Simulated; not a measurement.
# Infrared and Raman spectrum of BiClO from first principles

BiClO in the tetragonal space group P4/nmm, a = 3.856 Å and c = 7.163 Å. The modes were computed with LDA by linear response. Each line is drawn with a width of 6 cm⁻¹, chosen for the plot; the lines are those of transverse modes, and the longitudinal ones of polar modes lie higher.

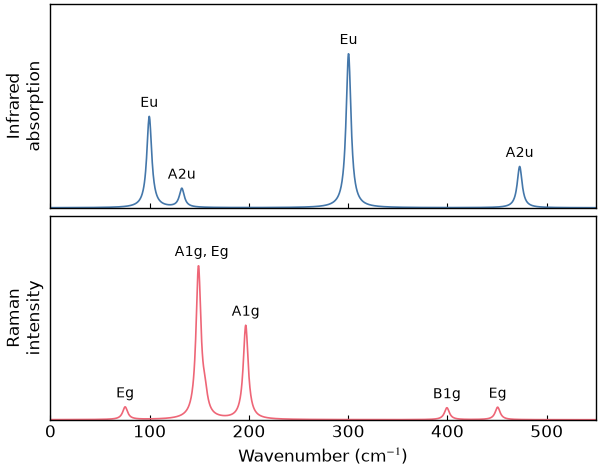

**At which wavenumber is the strongest infrared line?** 300.4 cm⁻¹.

**How many lines does the infrared spectrum show, counting those above 3 % of the strongest?** Four, although there are 15 optical modes at the zone centre.

**Is there a mode that shows in both spectra, and what does that say about the crystal?** No. That fits a crystal with a centre of inversion.

| frequency (cm⁻¹) | modes | symmetry | infrared (strongest = 100) | Raman (strongest = 100) |
| --- | --- | --- | --- | --- |
| 75.3 | 2 | Eg | 0 | 8.3 |
| 99.6 | 2 | Eu | 59 | 0 |
| 132.4 | 1 | A2u | 12 | 0 |
| 149.2 | 1 | A1g | 0 | 100 |
| 155.7 | 2 | Eg | 0 | 11 |
| 196.8 | 1 | A1g | 0 | 62 |
| 300.4 | 2 | Eu | 100 | 0 |
| 399.5 | 1 | B1g | 0 | 7.9 |
| 450.6 | 2 | Eg | 0 | 8.3 |
| 472.8 | 1 | A2u | 27 | 0 |

Measured cost: 3.1 min on 16 threads of Intel Xeon Platinum 8488C (Sapphire Rapids), shared host (DFPT phonons and Raman tensors, LDA, BiClO, 6 atoms, k-mesh 8×8×4, cutoff 1142.9 eV).
